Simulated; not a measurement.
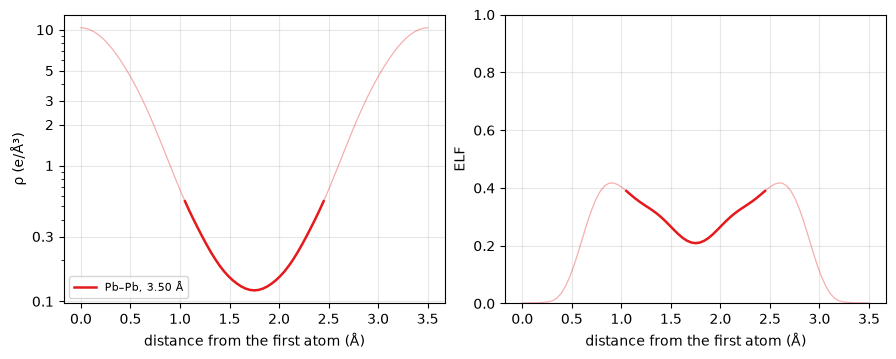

The picture shows: Pb. Valence pseudo-density and ELF along straight lines between neighbouring atoms. Thin, pale parts lie inside the atomic spheres.

Space group Fm-3m; computed pressure about 2 GPa in this cell.

The calculation used Kohn-Sham DFT of a periodic cell, PBE, built-in PAW.

In a PAW calculation such maps are meaningful between the atoms, not at the nuclei.

### What can be read from the curves?

Pb–Pb (3.50 Å): ρ at the midpoint is about 0.12 e/Å³; the ELF is about 0.20 at the midpoint: no shared electron pair shows on this line.

The PBE single point behind this took 0.71 s of wall time on 2 threads of Arm Neoverse V1, with a peak memory of 0.27 GiB. The host was shared with other jobs. The program was a development build.
